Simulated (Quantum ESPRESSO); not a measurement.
# Infrared spectrum of PbTe from first principles

PbTe, cubic, space group Fm3̄m (No. 225); a = 6.456 Å. The modes were computed with vdW-DF-cx in Quantum ESPRESSO (a plane-wave cutoff of 544 eV and 8 × 8 × 8 k-points), at the computed lattice constants. Each line is drawn with a width of 4 cm⁻¹, chosen for the plot; the lines are those of transverse modes, and the longitudinal ones of polar modes lie higher.

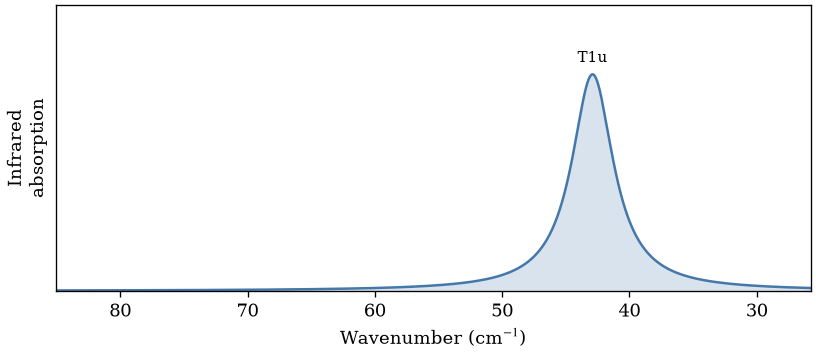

With two atoms in the primitive cell there are 3 optical modes. The two transverse ones lie at 42.9 cm⁻¹; the longitudinal one is lifted by its electric field.

The lowest polar modes of PbTe at the zone centre depend strongly on volume, functional and k-points, so their values here are no measure of the real ones.

Wall times in the study that this comes from, which may hold more runs than are used here (vdW-DF-cx, TePb, 2 atoms, k-mesh 8×8×8, cutoff 40 Ry), on shared hosts:

| program | run | hardware | wall time |
| --- | --- | --- | --- |
| Quantum ESPRESSO's pw.x | SCF | 4 MPI ranks of Arm Neoverse V1 | 25 s |
| Quantum ESPRESSO's ph.x | phonons by linear response | 4 MPI ranks of Arm Neoverse V1 | 3.2 min |
| Quantum ESPRESSO's dynmat.x | zone-centre modes, IR and Raman | 1 thread of Arm Neoverse V1 | 0.45 s |

Each time is that of one step. Some steps read the files of earlier runs, which need not all be listed here.

[This study's Quantum ESPRESSO runs used version 7.5.]
